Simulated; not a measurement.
## Single-point calculation of B₆SN₆ (part 1 of 2)

B₆SN₆ (slab, 13 atoms in the cell), computed with DFT PBEsol, scalar-relativistic, plane waves, PAW, PAW set soft_1, spin-polarised.

The structure derives from a Materials Project entry. Figures and captions count atoms from 1; the log counts them from 0 in places.

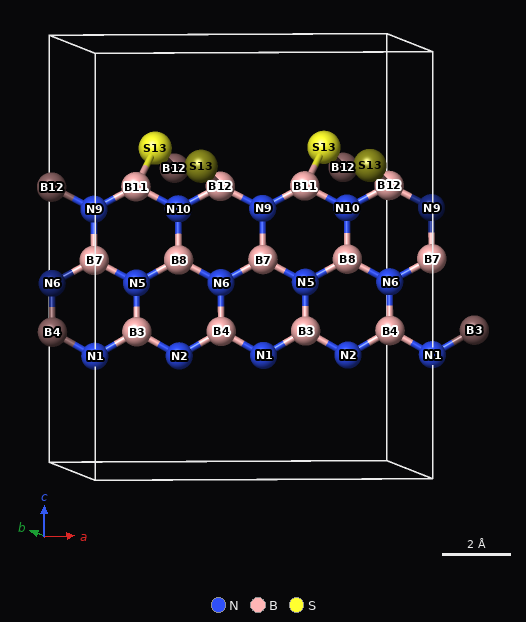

*The structure (ball-and-stick view of the 2 × 1 repeat of the cell, with the vacuum cut short, seen slightly off an axis; neighbours outside the cell are drawn fainter; atoms are numbered from 1 in the order of the input).*

Near neighbours in the crystal (not all of them lie inside the picture): N has 2 B at 1.45 Å; B has 3 N at 1.42 to 1.51 Å; N has 3 B at 1.42 to 1.51 Å; B has 2 N at 1.42 Å and 1 S at 2.08 Å; S has 2 B at 2.08 Å.

Input file:
```yaml
crystal:
  lattice:
    - [5.0071314706, 0.0, 0.0]
    - [-1.2517828676, 3.5612898572, 0.0]
    - [0.0, 0.0, 21.9321420569]
  atoms:
    - { symbol: "N", position: [0.0202165064, 0.0808660254, 0.1823807264] }
    - { symbol: "N", position: [0.5202165064, 0.0808660254, 0.1823807264] }
    - { symbol: B, position: [0.2806152919, 0.1224611675, 0.2146336107] }
    - { symbol: B, position: [0.7806152919, 0.1224611675, 0.2146336107] }
    - { symbol: "N", position: [0.3011040498, 0.2044161993, 0.2791809487] }
    - { symbol: "N", position: [0.8011040498, 0.2044161993, 0.2791809487] }
    - { symbol: B, position: [0.0610528324, 0.2442128595, 0.3095427818] }
    - { symbol: B, position: [0.5610528324, 0.2442128595, 0.3095427818] }
    - { symbol: "N", position: [0.0807328963, 0.3229493082, 0.377424369] }
    - { symbol: "N", position: [0.5807328963, 0.3229493082, 0.377424369] }
    - { symbol: B, position: [0.3384089333, 0.3536545198, 0.4072626392] }
    - { symbol: B, position: [0.8384089333, 0.3536545198, 0.4072626392] }
    - { symbol: S, position: [0.5884089333, 0.8536545198, 0.447386399], spin: 2.0 }
basis:
  ecutwfc: 420
kpoints:
  mp_grid: { grid: [6, 8, 1] }
hamiltonian:
  xc: pbesol
  pseudopotentials: { kind: paw, paw: { folder: soft_1 } }
scf:
  occupations: { method: gaussian, width: 0.05 }
output:
  forces: true
  eigenvalues: true
  populations: true
  write_density: true
  write_potential: true
  elf: true
  volumetric_format: npy
magnetization:
  spin_polarized: true
efield:
  axis: 3
  dipole_correction: true
  ramp_width: 0.04
```

Launched with:
```bash
dft run input.yaml --threads 1 --pin off --max-ram 3072MiB --backend cpu --events-out ev --progress --plain --runs-dir out
```

The program's output:
```
Warning: [file] the record states the generating functional pbe (its physics header spells it `PBE`), which answers neither for hamiltonian.xc's functional nor for the pbesol family's — results may be inconsistent (PPs are generated against a specific XC)
Warning: [file] the record states the generating functional pbe (its physics header spells it `PBE`), which answers neither for hamiltonian.xc's functional nor for the pbesol family's — results may be inconsistent (PPs are generated against a specific XC)
Warning: [file] the record states the generating functional pbe (its physics header spells it `PBE`), which answers neither for hamiltonian.xc's functional nor for the pbesol family's — results may be inconsistent (PPs are generated against a specific XC)
Engine: dft, x86_64-unknown-linux-gnu
Pseudopotentials: kind: paw
Pseudopotential: N, paw, valence charge 5, recommended cutoff 420 eV (normal), [file]
Pseudopotential: B, paw, valence charge 3, recommended cutoff 420 eV (normal), [file]
Pseudopotential: S, paw, valence charge 6, recommended cutoff 420 eV (normal), [file]
Functional definition: PBEsol
  exchange = pbesol_x
  correlation = pbesol_c
Crystal: 13 atoms, lattice volume = 391.091 Å³
Basis set: ecut = 420 eV, 7675 PW (Γ), exchange–correlation on 72×54×300 points (8 copies of the dense FFT grid, shifted against one another)
Bands: 41, of which v1, the nominal top of the filled ones, is band 27 counted from 1 (26 counted from 0)
Symmetry: 1 space group operations
k-points: 26 of 48 (time reversal used)
Non-local potential: N, projectors of the file, l = 0: 2, l = 1: 2, l = 2: 1
Non-local potential: B, projectors of the file, l = 0: 2, l = 1: 2, l = 2: 1
Non-local potential: S, projectors of the file, l = 0: 2, l = 1: 2, l = 2: 1
PAW form: soft (Blöchl's): semilocal exchange-correlation on the pseudo side does not see the compensation charge
PAW frozen core: N, regenerated for the run's functional, and the local potential with it (the file was generated under x = pbe(κ = 0.804, μ = 0.2195149727645171), c = pbe(β = 0.06672455060314922))
PAW frozen core: B, regenerated for the run's functional, and the local potential with it (the file was generated under x = pbe(κ = 0.804, μ = 0.2195149727645171), c = pbe(β = 0.06672455060314922))
PAW frozen core: S, regenerated for the run's functional, and the local potential with it (the file was generated under x = pbe(κ = 0.804, μ = 0.2195149727645171), c = pbe(β = 0.06672455060314922))
PAW one-centre angular grid: N, 110 points (default); XC on 64 Gauss nodes
PAW one-centre angular grid: B, 110 points (default); XC on 64 Gauss nodes
PAW one-centre angular grid: S, 110 points (default); XC on 64 Gauss nodes
Initial density: superposition of atomic densities (neutral atoms: chi_scale 0, normalization atom)
Starting moments: Σ|m| = 2 μB on 1 of 13 sites
Initial wavefunctions: pseudopotential atomic-orbital guess
Functional: x = pbesol(κ = 0.804, μ = 0.12345679012345678), c = pbesol(β = 0.046)
SCF iter   1: F=—  HF=-4089.321224 eV  |F-HF|=—  |Δ(HF+E_count)|=         —  Δρ=4.91e-2 (↑4.91e-2 ↓4.67e-2)  dr2=1.01e2  dr2_m=1.44e-1  M=1.546 μB ∫|m|=1.567 μB  β_m=0.30  ethr=3.10e-3  p=0.000 e·Å  D=5.38e-9 V/Å  ΔV_dip=-0.00 eV  dr2_dipole=2.77e1  V_vac-E_F(+/−)=7.99/7.99 eV  ⟨swp⟩=8.7  Hψ=12396  notcnv=0  defer=66
efield: sawtooth ramp at fractional position 0.7949 (placed from the atoms, in the widest stretch of the axis that holds none; the zero of the levels goes with the place), width 0.0400; the density the first Hamiltonian is built on has a dipole p = 0.000 e·Å; the dipole correction subtracts the counter field D = 5.38e-9 V/Å, which shifts the + side's vacuum level by -0.00 eV against the − side's; the planar-averaged density in the ramp window peaks in size at 2.9e-6 e/Å³
preconditioner: auto → LDOS  [metal: Δε(μ)=0.024 eV  Ē_g=15.077 eV  σ=0.050 eV  W_gap=0.27  n_scr=54 (ndim 8)  ℏωp=13.8 eV  f_vac=0.594  D(μ)=4.25/eV (n_scr^D=14)]
spin=Collinear: LDOS preconditioning applied to the charge; magnetization (m = ρ↑ − ρ↓) channel mixes plain (no charge-response kernel on spin).
SCF iter   2: F=—  HF=-4110.343791 eV  |F-HF|=—  |Δ(HF+E_count)|=    2.10e1  Δρ=7.29e-2 (↑6.89e-2 ↓7.29e-2)  dr2=7.15e2  dr2_m=5.17e-1  M=0.127 μB ∫|m|=0.277 μB  β_m=0.30  ethr=3.10e-3  p=1.130 e·Å  D=5.23e-1 V/Å  ΔV_dip=-11.46 eV  dr2_dipole=2.40e2  V_vac-E_F(+/−)=2.15/13.61 eV  ⟨swp⟩=6.3  Hψ=6446  notcnv=0  defer=318  κ⁻¹=1.0e0(r=1)
SCF iter   3: F=—  HF=-4077.784933 eV  |F-HF|=—  |Δ(HF+E_count)|=    3.26e1  Δρ=2.43e-2 (↑2.43e-2 ↓2.37e-2)  dr2=1.17e1  dr2_m=9.93e-2  M=0.796 μB ∫|m|=0.843 μB  β_m=0.30  ethr=3.10e-3  p=0.356 e·Å  D=1.65e-1 V/Å  ΔV_dip=-3.62 eV  dr2_dipole=1.47e0  V_vac-E_F(+/−)=6.23/9.84 eV  ⟨swp⟩=3.7  Hψ=5087  notcnv=0  defer=464  κ⁻¹=2.5e-3(r=2)
SCF iter   4: F=—  HF=-4076.110816 eV  |F-HF|=—  |Δ(HF+E_count)|=    1.67e0  Δρ=1.57e-2 (↑1.12e-2 ↓1.57e-2)  dr2=6.83e0  dr2_m=1.49e-1  M=0.198 μB ∫|m|=0.377 μB  β_m=0.30  ethr=3.10e-3  p=0.461 e·Å  D=2.13e-1 V/Å  ΔV_dip=-4.68 eV  dr2_dipole=2.38e0  V_vac-E_F(+/−)=4.78/9.45 eV  ⟨swp⟩=3.2  Hψ=4247  notcnv=0  defer=448  κ⁻¹=4.2e-4(r=3)
SCF iter   5: F=—  HF=-4075.547740 eV  |F-HF|=—  |Δ(HF+E_count)|=   5.63e-1  Δρ=7.57e-3 (↑7.57e-3 ↓7.12e-3)  dr2=5.75e-1  dr2_m=5.08e-2  M=0.567 μB ∫|m|=0.674 μB  β_m=0.30  ethr=3.10e-3  p=0.313 e·Å  D=1.45e-1 V/Å  ΔV_dip=-3.18 eV  dr2_dipole=2.68e-2  V_vac-E_F(+/−)=5.85/9.02 eV  ⟨swp⟩=2.6  Hψ=2878  notcnv=0  defer=430  κ⁻¹=2.8e-4(r=4)
SCF iter   6: F=—  HF=-4075.496574 eV  |F-HF|=—  |Δ(HF+E_count)|=   5.12e-2  Δρ=5.36e-3 (↑5.36e-3 ↓4.38e-3)  dr2=3.05e-1  dr2_m=5.22e-2  M=0.748 μB ∫|m|=0.843 μB  β_m=0.30  ethr=1.06e-3  p=0.284 e·Å  D=1.31e-1 V/Å  ΔV_dip=-2.88 eV  dr2_dipole=6.58e-2  V_vac-E_F(+/−)=5.88/8.76 eV  ⟨swp⟩=3.2  Hψ=3708  notcnv=0  defer=450  κ⁻¹=8.4e-6(r=5)
SCF iter   7: F=—  HF=-4075.543716 eV  |F-HF|=—  |Δ(HF+E_count)|=   4.71e-2  Δρ=9.00e-3 (↑3.29e-3 ↓9.00e-3)  dr2=1.04e0  dr2_m=1.23e-1  M=0.780 μB ∫|m|=0.983 μB  β_m=1.20  ethr=5.65e-4  p=0.310 e·Å  D=1.44e-1 V/Å  ΔV_dip=-3.15 eV  dr2_dipole=4.13e-1  V_vac-E_F(+/−)=5.60/8.75 eV  ⟨swp⟩=2.3  Hψ=2029  notcnv=0  defer=450
Mixer restart at iter 7: flushing history
spin-set hold released at iteration 7 (site moments contracting): the magnetisation degrees of freedom join the quasi-Newton model from the next iteration; the mixer history was flushed
SCF iter   8: F=—  HF=-4075.724112 eV  |F-HF|=—  |Δ(HF+E_count)|=   1.80e-1  Δρ=1.14e-2 (↑3.39e-3 ↓1.14e-2)  dr2=1.89e0  dr2_m=1.34e-1  M=1.369 μB ∫|m|=1.521 μB  β_m=0.65  ethr=5.65e-4  p=0.301 e·Å  D=1.39e-1 V/Å  ΔV_dip=-3.06 eV  dr2_dipole=6.76e-1  V_vac-E_F(+/−)=5.55/8.61 eV  ⟨swp⟩=1.9  Hψ=2684  notcnv=0  defer=447
density mixer auto → msr1: a metal under ldos (density of states about μ 1.04 of a free-electron gas's, 54 screened modes)
SCF iter   9: F=—  HF=-4075.700492 eV  |F-HF|=—  |Δ(HF+E_count)|=   2.36e-2  Δρ=6.05e-3 (↑6.05e-3 ↓2.89e-3)  dr2=2.40e0  dr2_m=2.12e-2  M=1.147 μB ∫|m|=1.278 μB  β_m=0.24  ethr=5.65e-4  p=0.219 e·Å  D=1.01e-1 V/Å  ΔV_dip=-2.22 eV  dr2_dipole=8.45e-1  V_vac-E_F(+/−)=6.08/8.30 eV  ⟨swp⟩=3.1  Hψ=2511  notcnv=0  defer=448
SCF iter  10: F=—  HF=-4075.739022 eV  |F-HF|=—  |Δ(HF+E_count)|=   3.85e-2  Δρ=6.33e-3 (↑5.78e-3 ↓6.33e-3)  dr2=4.99e-1  dr2_m=5.92e-2  M=1.795 μB ∫|m|=1.942 μB  β_m=0.63  ethr=5.65e-4  p=0.223 e·Å  D=1.03e-1 V/Å  ΔV_dip=-2.26 eV  dr2_dipole=5.39e-2  V_vac-E_F(+/−)=5.87/8.13 eV  ⟨swp⟩=2.4  Hψ=3458  notcnv=0  defer=437
SCF iter  11: F=—  HF=-4075.746200 eV  |F-HF|=—  |Δ(HF+E_count)|=   7.18e-3  Δρ=3.21e-3 (↑3.21e-3 ↓3.01e-3)  dr2=4.92e-1  dr2_m=1.96e-2  M=1.630 μB ∫|m|=1.769 μB  β_m=0.72  ethr=5.65e-4  p=0.194 e·Å  D=8.99e-2 V/Å  ΔV_dip=-1.97 eV  dr2_dipole=1.77e-1  V_vac-E_F(+/−)=5.97/7.94 eV  ⟨swp⟩=1.9  Hψ=2478  notcnv=0  defer=437
SCF iter  12: F=—  HF=-4075.779669 eV  |F-HF|=—  |Δ(HF+E_count)|=   3.35e-2  Δρ=7.16e-3 (↑1.42e-3 ↓7.16e-3)  dr2=3.41e-1  dr2_m=5.07e-2  M=1.766 μB ∫|m|=1.917 μB  β_m=0.86  ethr=5.65e-4  p=0.188 e·Å  D=8.72e-2 V/Å  ΔV_dip=-1.91 eV  dr2_dipole=4.94e-2  V_vac-E_F(+/−)=5.92/7.83 eV  ⟨swp⟩=1.9  Hψ=2196  notcnv=0  defer=437
SCF iter  13: F=—  HF=-4075.805764 eV  |F-HF|=—  |Δ(HF+E_count)|=   2.61e-2  Δρ=1.11e-2 (↑1.09e-3 ↓1.11e-2)  dr2=7.59e-1  dr2_m=9.38e-2  M=1.855 μB ∫|m|=2.000 μB  β_m=0.81  ethr=5.65e-4  p=0.184 e·Å  D=8.53e-2 V/Å  ΔV_dip=-1.87 eV  dr2_dipole=7.59e-4  V_vac-E_F(+/−)=5.89/7.76 eV  ⟨swp⟩=1.6  Hψ=2154  notcnv=0  defer=438
SCF iter  14: F=-4074.963119 eV  HF=-4075.792984 eV  |F-HF|=8.30e-1  |Δ(HF+E_count)|=   1.28e-2  Δρ=7.36e-3 (↑3.75e-3 ↓7.36e-3)  dr2=8.34e-1  dr2_m=2.16e-2  M=1.957 μB ∫|m|=2.051 μB  β_m=0.85  ethr=5.65e-4  p=0.203 e·Å  D=9.40e-2 V/Å  ΔV_dip=-2.06 eV  dr2_dipole=1.24e-1  V_vac-E_F(+/−)=5.80/7.86 eV  ⟨swp⟩=2.2  Hψ=2834  notcnv=0  defer=438
SCF iter  15: F=-4075.708854 eV  HF=-4075.744999 eV  |F-HF|=3.61e-2  |Δ(HF+E_count)|=   4.80e-2  Δρ=3.27e-3 (↑2.25e-3 ↓3.27e-3)  dr2=5.82e-2  dr2_m=1.82e-2  M=1.913 μB ∫|m|=2.013 μB  β_m=0.79  ethr=5.65e-4  p=0.183 e·Å  D=8.44e-2 V/Å  ΔV_dip=-1.85 eV  dr2_dipole=1.35e-2  V_vac-E_F(+/−)=5.87/7.72 eV  ⟨swp⟩=2.1  Hψ=2432  notcnv=0  defer=446
SCF iter  16: F=-4075.751440 eV  HF=-4075.773258 eV  |F-HF|=2.18e-2  |Δ(HF+E_count)|=   2.83e-2  Δρ=2.95e-3 (↑7.13e-4 ↓2.95e-3)  dr2=3.41e-2  dr2_m=1.01e-2  M=1.876 μB ∫|m|=2.000 μB  β_m=0.79  ethr=1.08e-4  p=0.180 e·Å  D=8.32e-2 V/Å  ΔV_dip=-1.83 eV  dr2_dipole=3.07e-3  V_vac-E_F(+/−)=5.89/7.72 eV  ⟨swp⟩=2.1  Hψ=3383  notcnv=0  defer=453
SCF iter  17: F=-4075.760517 eV  HF=-4075.775940 eV  |F-HF|=1.54e-2  |Δ(HF+E_count)|=   2.68e-3  Δρ=2.20e-3 (↑2.42e-4 ↓2.20e-3)  dr2=2.27e-2  dr2_m=4.89e-3  M=1.902 μB ∫|m|=2.032 μB  β_m=0.90  ethr=6.32e-5  p=0.179 e·Å  D=8.29e-2 V/Å  ΔV_dip=-1.82 eV  dr2_dipole=4.13e-4  V_vac-E_F(+/−)=5.88/7.70 eV  ⟨swp⟩=1.5  Hψ=1817  notcnv=0  defer=453
SCF iter  18: F=-4075.775825 eV  HF=-4075.776032 eV  |F-HF|=2.07e-4  |Δ(HF+E_count)|=   9.20e-5  Δρ=2.39e-4 (↑1.61e-4 ↓2.39e-4)  dr2=3.59e-4  dr2_m=8.37e-5  M=1.924 μB ∫|m|=2.055 μB  β_m=0.88  ethr=4.21e-5  p=0.178 e·Å  D=8.25e-2 V/Å  ΔV_dip=-1.81 eV  dr2_dipole=3.84e-7  V_vac-E_F(+/−)=5.88/7.69 eV  ⟨swp⟩=1.5  Hψ=1851  notcnv=0  defer=453
SCF iter  19: F=-4075.776024 eV  HF=-4075.776127 eV  |F-HF|=1.03e-4  |Δ(HF+E_count)|=   9.59e-5  Δρ=2.03e-4 (↑8.38e-5 ↓2.03e-4)  dr2=1.82e-4  dr2_m=5.21e-5  M=1.932 μB ∫|m|=2.064 μB  β_m=0.94  ethr=6.65e-7  p=0.177 e·Å  D=8.21e-2 V/Å  ΔV_dip=-1.80 eV  dr2_dipole=3.95e-6  V_vac-E_F(+/−)=5.88/7.68 eV  ⟨swp⟩=2.0  Hψ=2881  notcnv=0  defer=453
SCF iter  20: F=-4075.776119 eV  HF=-4075.776158 eV  |F-HF|=3.93e-5  |Δ(HF+E_count)|=   3.05e-5  Δρ=5.96e-5 (↑3.46e-5 ↓5.96e-5)  dr2=4.18e-5  dr2_m=3.22e-6  M=1.937 μB ∫|m|=2.069 μB  β_m=0.83  ethr=3.37e-7  p=0.177 e·Å  D=8.18e-2 V/Å  ΔV_dip=-1.79 eV  dr2_dipole=7.43e-6  V_vac-E_F(+/−)=5.88/7.68 eV  ⟨swp⟩=2.2  Hψ=2725  notcnv=0  defer=453
SCF iter  21: F=-4075.776146 eV  HF=-4075.776160 eV  |F-HF|=1.37e-5  |Δ(HF+E_count)|=   1.85e-6  Δρ=2.22e-5 (↑9.78e-6 ↓2.22e-5)  dr2=1.10e-5  dr2_m=5.33e-7  M=1.939 μB ∫|m|=2.072 μB  β_m=0.89  ethr=7.74e-8  p=0.177 e·Å  D=8.18e-2 V/Å  ΔV_dip=-1.79 eV  dr2_dipole=4.17e-6  V_vac-E_F(+/−)=5.88/7.68 eV  ⟨swp⟩=2.4  Hψ=3053  notcnv=0  defer=453
SCF iter  22: F=-4075.776160 eV  HF=-4075.776160 eV  |F-HF|=1.37e-7  |Δ(HF+E_count)|=   4.82e-7  Δρ=1.04e-5 (↑5.93e-6 ↓1.04e-5)  dr2=6.50e-7  dr2_m=1.12e-7  M=1.940 μB ∫|m|=2.073 μB  β_m=0.84  ethr=2.05e-8  p=0.177 e·Å  D=8.18e-2 V/Å  ΔV_dip=-1.79 eV  dr2_dipole=4.14e-8  V_vac-E_F(+/−)=5.88/7.68 eV  ⟨swp⟩=1.0  Hψ=1674  notcnv=0  defer=453
SCF iter  23: F=-4075.776161 eV  HF=-4075.776161 eV  |F-HF|=1.08e-7  |Δ(HF+E_count)|=   2.68e-7  Δρ=3.17e-6 (↑2.79e-6 ↓3.17e-6)  dr2=3.15e-8  dr2_m=2.61e-8  M=1.940 μB ∫|m|=2.073 μB  β_m=0.90  ethr=1.85e-10  p=0.177 e·Å  D=8.18e-2 V/Å  ΔV_dip=-1.79 eV  dr2_dipole=6.46e-9  V_vac-E_F(+/−)=5.88/7.68 eV  ⟨swp⟩=29.3  Hψ=24730  notcnv=0
SCF iter  24: F=-4075.776161 eV  HF=-4075.776161 eV  |F-HF|=9.73e-9  |Δ(HF+E_count)|=   1.56e-7  Δρ=2.56e-6 (↑1.85e-6 ↓2.56e-6)  dr2=2.74e-8  dr2_m=1.25e-8  M=1.940 μB ∫|m|=2.074 μB  β_m=0.95  ethr=5.82e-11  p=0.177 e·Å  D=8.18e-2 V/Å  ΔV_dip=-1.80 eV  dr2_dipole=1.86e-9  V_vac-E_F(+/−)=5.88/7.68 eV  ⟨swp⟩=14.0  Hψ=15319  notcnv=0
SCF iter  25: F=-4075.776161 eV  HF=-4075.776161 eV  |F-HF|=6.26e-8  |Δ(HF+E_count)|=   1.79e-8  Δρ=1.45e-6 (↑1.02e-6 ↓1.45e-6)  dr2=6.13e-9  dr2_m=3.27e-9  M=1.940 μB ∫|m|=2.074 μB  β_m=0.90  ethr=5.08e-11  p=0.177 e·Å  D=8.18e-2 V/Å  ΔV_dip=-1.80 eV  dr2_dipole=3.57e-12  V_vac-E_F(+/−)=5.88/7.68 eV  ⟨swp⟩=13.0  Hψ=14800  notcnv=0
SCF iter  26: F=-4075.776161 eV  HF=-4075.776161 eV  |F-HF|=1.50e-8  |Δ(HF+E_count)|=   5.71e-8  Δρ=5.40e-7 (↑4.28e-7 ↓5.40e-7)  dr2=1.84e-9  dr2_m=4.76e-10  M=1.940 μB ∫|m|=2.074 μB  ethr=1.14e-11  p=0.177 e·Å  D=8.18e-2 V/Å  ΔV_dip=-1.80 eV  dr2_dipole=2.61e-10  V_vac-E_F(+/−)=5.88/7.68 eV  ⟨swp⟩=13.2  Hψ=14785  notcnv=0
SCF 1 converged in 26 iterations: F = -4075.776161 eV  dr2 = 1.84e-9
  greatest PAW one-centre occupation: 0.861 electrons in one spin orbital (limit 2), on the S atom at site 12 (counted from 0), in its partial waves of l = 0
```

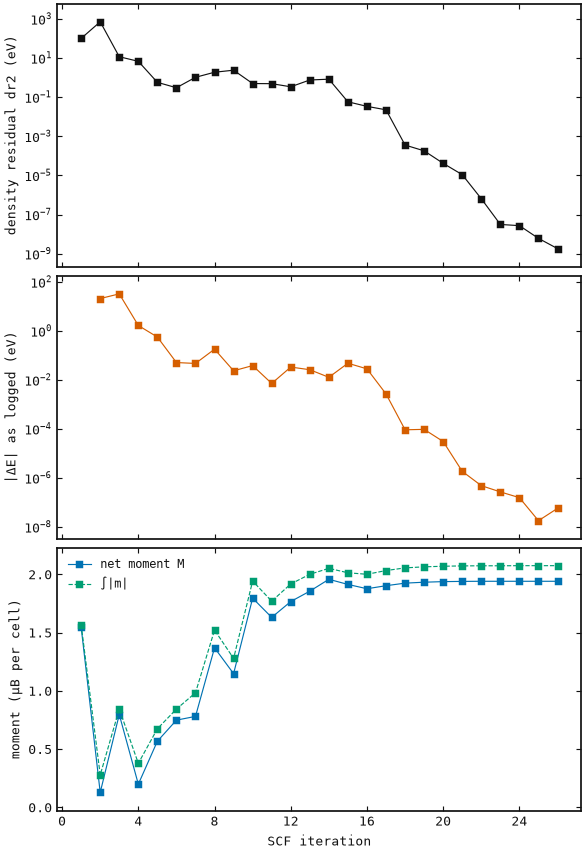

*Convergence of the self-consistent field: density residual dr2, size of the energy change and magnetic moment against the SCF iteration.*

The residual falls unevenly and jumps up by a factor of two or more 3 times on the way down. The net moment goes from 1.5 to 1.9 μB per cell, with excursions between 0.1 and 2.0 on the way.

The PBEsol single point behind this (13 atoms in its input) took 4.3 min (wall time) on one thread of Intel Xeon Platinum 8375C (Ice Lake), with a peak memory of 0.94 GiB. The host was shared, and the program was a development build.
